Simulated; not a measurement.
# GaGeO4: further runs on a relaxed guess, part 2 of 2

Aim: for this structure of GaGeO4, compute bands, density of states and charges, tighten the relaxation and compute its phonons.

DFT PBE, scalar-relativistic, plane waves, PAW.

## Step 5: Zone-centre modes

The input, input.yaml:

```yaml
crystal:
  lattice:
    - [3.1768135657, -3.2818184955, 0.0]
    - [3.1768135657, 3.2818184955, 0.0]
    - [0.0, 0.0, 2.9597343287]
  atoms:
    - { symbol: Ga, position: [0.0, 0.0, 0.0] }
    - { symbol: Ge, position: [0.5, 0.5, 0.5] }
    - { symbol: O, position: [0.2021963585, 0.2021963585, 0.5] }
    - { symbol: O, position: [0.7978036415, 0.7978036415, 0.5] }
    - { symbol: O, position: [0.6884666707, 0.3115333293, 0.0] }
    - { symbol: O, position: [0.3115333293, 0.6884666707, 0.0] }
basis:
  ecutwfc: 420
kpoints:
  mp_grid: { grid: [8, 8, 12] }
hamiltonian:
  xc: pbe
scf:
  occupations: { method: fermi_dirac, width: 0.15 }
output:
  eigenvalues: true
phonons:
  method: dfpt
  eigenvectors: true
```

Run with:

```
dft run input.yaml --threads 1 --pin off --max-ram 2560MiB --backend cpu --events-out ev --progress --plain --runs-dir out
```

What it wrote:

```text
Warning: RAYON_NUM_THREADS=1 ignored (pool sized by the plan → 1); use --threads N
zone centre: on kpoints.mp_grid the ground state, and the responses unless they are solved on pairs of k-points, stand on 238 of the mesh's 768 k-points, reduced under 2 symmetry operations, with k and −k counted as one. Each operation leaves every solved displacement unchanged or reverses it
Engine: dft, x86_64-unknown-linux-gnu
Pseudopotentials: kind: paw
Pseudopotential: Ga, paw, valence charge 13, recommended cutoff 420 eV (normal), Ga.paw
Pseudopotential: Ge, paw, valence charge 14, recommended cutoff 420 eV (normal), Ge.paw
Pseudopotential: O, paw, valence charge 6, recommended cutoff 420 eV (normal), O.paw
Functional definition: PBE
  parameter kappa = 0.804
  parameter beta = 0.06672455060314922
  exchange = pbe_x(kappa = kappa, mu = beta*pi^2/3)
  correlation = pbe_c(beta = beta)
Crystal: 6 atoms, lattice volume = 61.715 Å³
Basis set: ecut = 420 eV, 1193 PW (Γ), exchange–correlation on 64×64×40 points (8 copies of the dense FFT grid, shifted against one another)
Bands: 32, of which v1, the nominal top of the filled ones, is band 26 counted from 1 (25 counted from 0)
Symmetry: 8 space group operations
k-points: 238 of 768 (irreducible under 2 space group operations, time reversal used)
Non-local potential: Ga, projectors of the file, l = 0: 2, l = 1: 2, l = 2: 3, l = 3: 1
Non-local potential: Ge, projectors of the file, l = 0: 2, l = 1: 2, l = 2: 3, l = 3: 1
Non-local potential: O, projectors of the file, l = 0: 2, l = 1: 2, l = 2: 1
PAW form: soft (Blöchl's): semilocal exchange-correlation on the pseudo side does not see the compensation charge
PAW one-centre angular grid: Ga, 590 points (default); XC on 64 Gauss nodes
PAW one-centre angular grid: Ge, 590 points (default); XC on 64 Gauss nodes
PAW one-centre angular grid: O, 110 points (default); XC on 64 Gauss nodes
Initial density: superposition of atomic densities (neutral atoms: chi_scale 0, normalization atom), corrected by the library's trained network
Initial wavefunctions: pseudopotential atomic-orbital guess
Functional: x = pbe(κ = 0.804, μ = 0.2195149727645171), c = pbe(β = 0.06672455060314922)
SCF iter   1: F=—  HF=-10346.192975 eV  |F-HF|=—  |Δ(HF+E_count)|=         —  Δρ=5.92e-3  dr2=1.25e-2  ethr=1.77e-3  ⟨swp⟩=5.1  Hψ=31714  notcnv=0  defer=1
preconditioner: auto → LDOS  [metal: Δε(μ)=0.006 eV  Ē_g=19.937 eV  σ=0.150 eV  W_gap=0.01  n_scr=18 (ndim 8)  ℏωp=33.8 eV  f_vac=0.030  D(μ)=3.63/eV (n_scr^D=38)  β→1.0]
SCF iter   2: F=—  HF=-10346.190576 eV  |F-HF|=—  |Δ(HF+E_count)|=   2.40e-3  Δρ=2.32e-3  dr2=2.59e-3  ethr=2.46e-5  ⟨swp⟩=2.2  Hψ=14542  notcnv=0  defer=2
SCF iter   3: F=—  HF=-10346.190336 eV  |F-HF|=—  |Δ(HF+E_count)|=   2.39e-4  Δρ=1.19e-3  dr2=8.96e-4  ethr=5.08e-6  ⟨swp⟩=2.0  Hψ=11100  notcnv=0  defer=3
SCF iter   4: F=—  HF=-10346.190244 eV  |F-HF|=—  |Δ(HF+E_count)|=   9.27e-5  Δρ=6.74e-4  dr2=2.80e-4  ethr=1.76e-6  ⟨swp⟩=2.0  Hψ=8677  notcnv=0  defer=2
SCF iter   5: F=—  HF=-10346.190185 eV  |F-HF|=—  |Δ(HF+E_count)|=   5.85e-5  Δρ=2.58e-4  dr2=4.38e-5  ethr=5.49e-7  ⟨swp⟩=2.0  Hψ=8464  notcnv=0  defer=2
SCF iter   6: F=—  HF=-10346.190184 eV  |F-HF|=—  |Δ(HF+E_count)|=   1.00e-6  Δρ=4.96e-5  dr2=8.36e-7  ethr=8.60e-8  ⟨swp⟩=2.1  Hψ=8731  notcnv=0  defer=2
SCF iter   7: F=—  HF=-10346.190185 eV  |F-HF|=—  |Δ(HF+E_count)|=   6.75e-7  Δρ=1.51e-5  dr2=8.70e-8  ethr=1.64e-9  ⟨swp⟩=2.0  Hψ=13087  notcnv=0  defer=2
SCF iter   8: F=—  HF=-10346.190185 eV  |F-HF|=—  |Δ(HF+E_count)|=   1.95e-8  Δρ=3.50e-6  dr2=3.23e-9  ethr=1.71e-10  ⟨swp⟩=2.0  Hψ=13035  notcnv=0  defer=2
SCF iter   9: F=—  HF=-10346.190185 eV  |F-HF|=—  |Δ(HF+E_count)|=   3.43e-9  Δρ=6.63e-7  dr2=1.47e-10  ethr=6.33e-12  ⟨swp⟩=2.0  Hψ=13291  notcnv=0  defer=2
SCF iter  10: F=-10346.190185 eV  HF=-10346.190185 eV  |F-HF|=1.82e-12  |Δ(HF+E_count)|=  1.11e-10  Δρ=8.11e-8  dr2=1.53e-12  ethr=1.00e-12  ⟨swp⟩=7.7  Hψ=41461  notcnv=0
SCF 1 converged in 10 iterations: F = -10346.190185 eV  dr2 = 1.53e-12
DFPT response loops at Γ: preconditioner auto → Kerker (q_TF=auto, 2.643 Å⁻¹) (partly filled bands, converged f_vac=0.030); β = 1.00, the filter's whole step (`scf.mixing.beta` (0.50) is not read by the response loops under this deck's `scf.mixing.preconditioner`; to damp them name `kerker` or `kerker_dos`, under which they read `scf.mixing.beta`, and type it under 1.00, their step now; both keys bind the ground state too); Broyden in place of MSR1
SCF converged after 10 iterations
Free energy (F): -10346.190185 eV
Harris-Foulkes:  -10346.190185 eV  (|F-HF|=1.82e-12)
Internal energy: -10345.915601 eV  (E = F + TS)
E sigma→0 (E₀):  -10346.052893 eV
Entropy (-TS):   -0.274584 eV (-45.764 meV/atom)
Fermi energy:    7.499914 eV
--- Per-component energies (eV) ---
  E_band       = -176.566010
  E_kinetic    = 926.471584
  E_local      = -5357.250638  (includes V_loc(G=0)·N_el)
  E_nonlocal   = 1052.802857
  E_hartree    = 2296.010970
  E_xc         = -434.389800
  E_vxc        = -493.183225  (∫ρ·V_xc dr)
  E_paw        = -4659.157726  (= ΣΔE_a)
  E_vpaw       = -897.438745  (= ΣTr[D̂ρ^β])
  E_aug_tail   = 0.010215  (compensation charges beyond the density's cutoff)
  E_ewald      = -4170.413063
  E_smearing   = -0.274584  (= −TS)
  E_closure    = -0.000000  (closes the sum)
  Σ components = -10346.190185   (vs F -10346.190185, Δ=0.00e0)
--- Band table (eV; the first three rows and the last of 238) ---
  k-point 0: bands = ["-16.0422", "-15.8454", "-15.8322", "-15.7557", "-15.7183", "-11.7844", "-9.3734", "-9.3541", "-9.0607", "-5.0478", "-4.9999", "-4.8670", "-4.8040", "-4.5985", "-0.5934", "3.2832", "3.9677", "4.0649", "4.2769", "5.6848", "6.3506", "6.4413", "7.0238", "7.3480", "7.4664", "8.0662", "10.2090", "14.8306", "14.9772", "16.6045", "19.0360", "19.0401"]
  k-point 1: bands = ["-16.0317", "-15.8619", "-15.8281", "-15.7552", "-15.7211", "-11.7196", "-9.3800", "-9.2963", "-9.0565", "-5.0061", "-4.9841", "-4.8641", "-4.8134", "-4.6161", "-0.5974", "3.3625", "3.9080", "4.0311", "4.3382", "5.5590", "6.0623", "6.0681", "6.6712", "7.4303", "7.4460", "8.0066", "10.6635", "15.1718", "15.1967", "16.8965", "18.3479", "19.7367"]
  k-point 2: bands = ["-16.0044", "-15.9061", "-15.8156", "-15.7537", "-15.7287", "-11.5286", "-9.3979", "-9.1357", "-9.0567", "-4.9414", "-4.8874", "-4.8562", "-4.8391", "-4.6678", "-0.6098", "3.5362", "3.5916", "4.1963", "4.5195", "4.8989", "5.4021", "5.6166", "5.9804", "7.3721", "7.4134", "7.8285", "11.5995", "15.5901", "16.1264", "17.6469", "17.8250", "20.3723"]
  k-point 237: bands = ["-16.0785", "-15.9260", "-15.7603", "-15.7462", "-15.7358", "-9.9619", "-9.5665", "-9.4921", "-8.5470", "-4.9586", "-4.9028", "-4.8118", "-4.7411", "-4.3259", "-1.1774", "0.5164", "2.2285", "2.8505", "5.0573", "5.3159", "5.5569", "5.6519", "7.0241", "7.0391", "7.0809", "7.1128", "12.7874", "13.8691", "18.1773", "18.3304", "19.7548", "20.7318"]
--- Phonons (Γ-DFPT): 12 representative perturbations + reference, on 238 of 768 k-points (Σ response iterations 45) ---
  k mesh reduced under 2 symmetry operations, with k and −k counted as one. Each operation leaves every solved displacement unchanged or reverses it
  ASR residual: 3.808e-5 → 0.000e0 eV/Å²; symmetrization residual: 2.916e-6 eV/Å²
  ASR residual per site (eV/Å²): 3.75e-5 2.19e-5 3.81e-5 3.81e-5 1.87e-5 1.87e-5
  Γ frequencies (cm⁻¹): 0.00 0.00 0.00 148.91 168.64 194.29 240.28 248.94 291.30 395.61 400.26 411.99 420.84 502.77 513.77 567.01 575.38 711.38
  non-analytic LO–TO correction: not included (Born effective charges unavailable; polar crystals: no LO–TO splitting at Γ)
```

It took 15 min on 1 thread of Intel Xeon at 2.50GHz (Skylake/Cascade Lake), shared host; peak memory 1.8 GiB.

Optical levels at the zone centre, without the three acoustic modes (i: imaginary):

```
cm⁻¹    THz  modes
 149   4.46      1
 169   5.06      1
 194   5.82      1
 240   7.20      1
 249   7.46      1
 291   8.73      1
 396  11.86      1
 400  12.00      1
 412  12.35      1
 421  12.62      1
 503  15.07      1
 514  15.40      1
 567  17.00      1
 575  17.25      1
 711  21.33      1
```

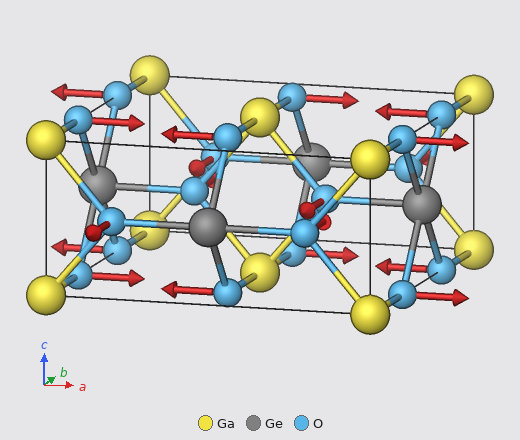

Displacements in the lowest optical mode (149 cm⁻¹), as red arrows in proportion to each atom's move.

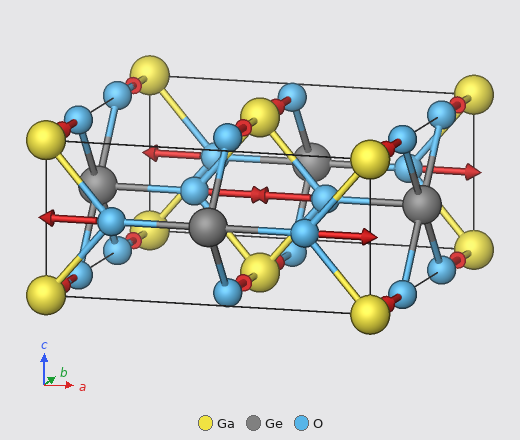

Displacements in the highest mode (711 cm⁻¹), as red arrows in proportion to each atom's move.

## Step 6: Summary of results

The summary covers parts 1 to 2.

| quantity | value |
| --- | --- |
| gap | none (metal) |
| states at the Fermi level | 5.04 per eV per cell |
| Bader charges | Ga +1.96, Ge +2.43, O -1.10 to -1.09 e |
| optical modes at Γ | 149 to 711 cm⁻¹ |

In words: Bands cross the Fermi level: a metal at this level of theory. Of the projected weight within 0.25 eV of the Fermi level, the largest part is O 2p (99 %). Bader charges reach 2.4 e, so charge transfer in this metal is strong. All optical modes at Γ are real, so no distortion that keeps the cell lowers the energy to second order; that says nothing of other wave vectors. The final runs have no spin polarisation, so a magnetic state may lie lower. In a metal such response values depend on mesh and smearing, which were not converged here.
